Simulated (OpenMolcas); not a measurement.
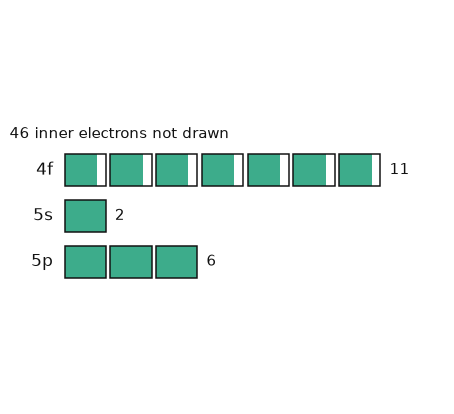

Figure 1. The outer shells of the leading configuration of the lowest level: a box for each of the 2l + 1 orbitals, shaded by the share of the shell that is filled, with the electron count at the right.

Er³⁺: multiconfigurational calculation (part 1 of 2)

- system: Er³⁺, among 6 point charges of −0.5 e at 2.92 Å, tetragonal octahedron (D4h), axial distortion 1.19, whose field is part of the energies.
- method: state-averaged CASSCF, active space 11 electrons in the shell 4f, basis ANO-RCC-VDZP, DKH2 scalar Hamiltonian, spin-orbit coupling by RASSI with atomic mean-field integrals (OpenMolcas)

## The input
```
&GATEWAY
Coord
1

Er 0.0 0.0 0.0
Basis=ANO-RCC-VDZP
Group=XYZ
NoMove
AngMom=0.0 0.0 0.0
AMFI
XField
3 Angstrom 0
2.920000 0.000000 0.000000 -0.500000
0.000000 2.920000 0.000000 -0.500000
0.000000 0.000000 3.474800 -0.500000
&SEWARD
&RASSCF
FileOrb=start.orb
Symmetry=2
Spin=4
nActEl=11 0 0
Inactive=15 12
Ras2=0 7
CIRoot=35 35 1
SDav=35
CIMx=300
Iter=120 100
PrWF=0.3
OrbListing=Nothing
MaxOrb=0
>>> COPY $Project.JobIph JOB001
&RASSCF
FileOrb=start.orb
Symmetry=2
Spin=2
nActEl=11 0 0
Inactive=15 12
Ras2=0 7
CIRoot=112 112 1
SDav=112
CIMx=300
Iter=120 100
PrWF=0.3
OrbListing=Nothing
MaxOrb=0
CIOnly
>>> COPY $Project.JobIph JOB002
&RASSI
NrOfJobIphs=2 30 73
1 2 3 4 5 6 7 8 9 10 11 12 13 14 15 16 17 18 19 20 21 22 23 24 25 26 27
28 29 30
1 2 3 4 5 6 7 8 9 10 11 12 13 14 15 16 17 18 19 20 21 22 23 24 25 26 27
28 29 30 31 32 33 34 35 36 37 38 39 40 41 42 43 44 45 46 47 48 49 50 51
52 53 54 55 56 57 58 59 60 61 62 63 64 65 66 67 68 69 70 71 72 73
IphNames
JOB001
JOB002
EJob
SpinOrbit
DIPRint=1.0
SOCoupling=1000.0
Subsets=2
Property=9
'ANGMOM' 1 'ANGMOM' 2 'ANGMOM' 3 'MLTPL  1' 1 'MLTPL  1' 2 'MLTPL  1' 3
'AMFI' 1 'AMFI' 2 'AMFI' 3
SOProperty=3
'ANGMOM' 1 'ANGMOM' 2 'ANGMOM' 3
```

The file start.orb holds starting orbitals from an earlier step. A driver script formed the levels outside the program, from RASSI's spin-orbit matrix and the active-space energies, averaged over the components of each term or state.

Hardware: 1 CPU thread, shared host.

Launched with:
```bash
OMP_NUM_THREADS=1 MOLCAS_MEM=2252 MOLCAS_PROJECT=a pymolcas a.inp > a.log  # once for each step of the input, in one work folder
```

## The program's output (extracts)
```
--- SEWARD ---
Basis set label: ER.ANO-RCC...7S6P4D2F1G.

      Electronic valence basis set:
      ------------------
      Associated Effective Charge  68.000000 au
      Associated Actual Charge     68.000000 au
      Nuclear Model: Point charge

      Shell  nPrim  nBasis  Cartesian Spherical Contaminant
         s      25       7        X
         p      22       6        X
         d      15       4                 X
         f      11       2                 X
         g       4       1                 X
                  Relativistic Douglas-Kroll-Hess integrals:
                    - DKH order of Hamiltonian: 2
                    - DKH order of Properties : 0
                  Atomic mean-field integrals
--- RASSCF ---
Wave function specifications:
      -----------------------------

      Number of closed shell electrons          54
      Number of electrons in active shells      11
      Max number of holes in RAS1 space          0
      Max nr of electrons in RAS3 space          0
      Number of inactive orbitals               27
      Number of active orbitals                  7
      Number of secondary orbitals              34
      Spin quantum number                      1.5
      State symmetry                             2
Orbital specifications:
      -----------------------

      Symmetry species                           1   2
                                                ag  au
      Frozen orbitals                            0   0
      Inactive orbitals                         15  12
      Active orbitals                            0   7
      RAS1 orbitals                              0   0
      RAS2 orbitals                              0   7
      RAS3 orbitals                              0   0
      Secondary orbitals                        21  13
      Deleted orbitals                           0   0
      Number of basis functions                 36  32
      Number of CSFs                            35
      Number of root(s) required                35
      Iter CI   SX   CI       RASSCF       Energy    max ROT     max BLB   max BLB  Level Ln srch  Step   QN
          iter iter root      energy       change     param      element    value   shift minimum  type update
 Nr of preliminary CI iterations:   1
      Total energies have been shifted. Add               -13000.00 au
        1   1    7    0   -74.25602614    0.00E+00  -6.56E-02   13  26 2  3.66E-01*  0.00   0.00    SX    NO
        2   1    8    0   -74.28887983   -3.29E-02*  7.26E-02   14  27 2 -3.64E-01*  0.00   0.00    SX    NO
        3   1    7    0   -74.26857510    2.03E-02* -7.33E-02   16  29 2  4.08E-01*  0.00   0.00    SX    NO
        4   1    8    0   -74.27506810   -6.49E-03* -7.54E-02   16  29 2 -3.80E-01*  0.00   0.00    SX    NO
        5   1    7    0   -74.25455662    2.05E-02* -4.09E-02   16  29 2  4.30E-01*  0.00   0.49    SX   YES
        6   1    6    0   -74.40755998   -1.53E-01* -2.45E-03   16  29 2 -2.30E-02*  0.00   0.94    QN   YES
        7   1    5    0   -74.40810558   -5.46E-04* -5.29E-04   14  27 2  5.26E-03*  0.00   0.85    QN   YES
        8   1    4    0   -74.40812697   -2.14E-05*  3.00E-05   17  30 2  1.56E-04*  0.00   1.02    QN   YES
        9   1    4    0   -74.40812703   -5.82E-08* -3.57E-06   12  25 2  2.11E-05   0.00   1.10    QN   YES
       10   1    3    0   -74.40812703   -6.13E-10   1.89E-07   15  16 1 -7.59E-07   0.00   1.01    QN   YES
      Convergence after 10 iterations
       11   1    3    0   -74.40812703    7.28E-12   1.89E-07   15  16 1 -7.60E-08   0.00   1.01    QN   YES
      Natural orbitals and occupation numbers for root  1
      sym 2:   1.493905   1.506115   1.502276   1.999980   1.497724   1.502276   1.497724
      Natural orbitals and occupation numbers for root  2
      sym 2:   1.495701   1.504309   1.501362   1.999990   1.498638   1.501362   1.498638
      Natural orbitals and occupation numbers for root  3
      sym 2:   1.001509   1.535565   1.535956   1.998491   1.999751   1.464187   1.464541
::    RASSCF root number  1 Total energy: -13074.49099960
::    RASSCF root number  2 Total energy: -13074.49099959
::    RASSCF root number  3 Total energy: -13074.49095744
::    RASSCF root number  4 Total energy: -13074.49095744
::    RASSCF root number  5 Total energy: -13074.49090171
::    RASSCF root number  6 Total energy: -13074.49089346
::    RASSCF root number  7 Total energy: -13074.49083265
::    RASSCF root number  8 Total energy: -13074.49083265
::    RASSCF root number  9 Total energy: -13074.49079679
::    RASSCF root number 10 Total energy: -13074.49070025
::    RASSCF root number 11 Total energy: -13074.49068400
::    RASSCF root number 12 Total energy: -13074.49068400
::    RASSCF root number 13 Total energy: -13074.49067237
::    RASSCF root number 14 Total energy: -13074.40826357
::    RASSCF root number 15 Total energy: -13074.40825603
::    RASSCF root number 16 Total energy: -13074.40825603
::    RASSCF root number 17 Total energy: -13074.40822144
::    RASSCF root number 18 Total energy: -13074.40813529
::    RASSCF root number 19 Total energy: -13074.40812882
::    RASSCF root number 20 Total energy: -13074.40789085
::    RASSCF root number 21 Total energy: -13074.40789085
::    RASSCF root number 22 Total energy: -13074.36098485
::    RASSCF root number 23 Total energy: -13074.36092667
::    RASSCF root number 24 Total energy: -13074.36092667
::    RASSCF root number 25 Total energy: -13074.36090473
::    RASSCF root number 26 Total energy: -13074.36089668
::    RASSCF root number 27 Total energy: -13074.36084591
::    RASSCF root number 28 Total energy: -13074.36075460
::    RASSCF root number 29 Total energy: -13074.36075316
::    RASSCF root number 30 Total energy: -13074.36075316
--- RASSCF ---
Wave function specifications:
      -----------------------------

      Number of closed shell electrons          54
      Number of electrons in active shells      11
      Max number of holes in RAS1 space          0
      Max nr of electrons in RAS3 space          0
      Number of inactive orbitals               27
      Number of active orbitals                  7
      Number of secondary orbitals              34
      Spin quantum number                      0.5
      State symmetry                             2
Orbital specifications:
      -----------------------

      Symmetry species                           1   2
                                                ag  au
      Frozen orbitals                            0   0
      Inactive orbitals                         15  12
      Active orbitals                            0   7
      RAS1 orbitals                              0   0
      RAS2 orbitals                              0   7
      RAS3 orbitals                              0   0
      Secondary orbitals                        21  13
      Deleted orbitals                           0   0
      Number of basis functions                 36  32
      Number of CSFs                           112
      Number of root(s) required               112
      Iter CI   SX   CI       RASSCF       Energy    max ROT     max BLB   max BLB  Level Ln srch  Step   QN
          iter iter root      energy       change     param      element    value   shift minimum  type update
 Nr of preliminary CI iterations:   1
        1   1    0    0-13074.28322135    0.00E+00   0.00E+00   14  27 2 -1.09E-02*  0.00   0.00    SX    NO
      Natural orbitals and occupation numbers for root  1
      sym 2:   1.556735   1.544155   1.554367   1.610097   1.610097   1.567814   1.556735
      Natural orbitals and occupation numbers for root  2
      sym 2:   1.538653   1.559159   1.583911   1.596945   1.556544   1.610929   1.553860
      Natural orbitals and occupation numbers for root  3
      sym 2:   1.553860   1.559159   1.610929   1.596945   1.583911   1.538653   1.556544
::    RASSCF root number  1 Total energy: -13074.40961666
::    RASSCF root number  2 Total energy: -13074.40961146
::    RASSCF root number  3 Total energy: -13074.40961146
::    RASSCF root number  4 Total energy: -13074.40959994
::    RASSCF root number  5 Total energy: -13074.40959053
::    RASSCF root number  6 Total energy: -13074.40957056
::    RASSCF root number  7 Total energy: -13074.40957056
::    RASSCF root number  8 Total energy: -13074.40954222
::    RASSCF root number  9 Total energy: -13074.40954166
::    RASSCF root number 10 Total energy: -13074.40951492
::    RASSCF root number 11 Total energy: -13074.40951492
::    RASSCF root number 12 Total energy: -13074.38276860
::    RASSCF root number 13 Total energy: -13074.38273926
::    RASSCF root number 14 Total energy: -13074.38273926
::    RASSCF root number 15 Total energy: -13074.38267001
::    RASSCF root number 16 Total energy: -13074.38263920
::    RASSCF root number 17 Total energy: -13074.38253163
::    RASSCF root number 18 Total energy: -13074.38253163
::    RASSCF root number 19 Total energy: -13074.38239537
::    RASSCF root number 20 Total energy: -13074.38239519
::    RASSCF root number 21 Total energy: -13074.36865935
::    RASSCF root number 22 Total energy: -13074.36865935
::    RASSCF root number 23 Total energy: -13074.36849888
::    RASSCF root number 24 Total energy: -13074.36849874
::    RASSCF root number 25 Total energy: -13074.36832460
::    RASSCF root number 26 Total energy: -13074.36832460
::    RASSCF root number 27 Total energy: -13074.36816124
::    RASSCF root number 28 Total energy: -13074.36815217
::    RASSCF root number 29 Total energy: -13074.36801372
::    RASSCF root number 30 Total energy: -13074.36801372
```

(Continued in part 2.) Outcome of the run: converged.

Timing: the OpenMolcas run behind this took 21 s of wall time on one thread (processor not recorded).
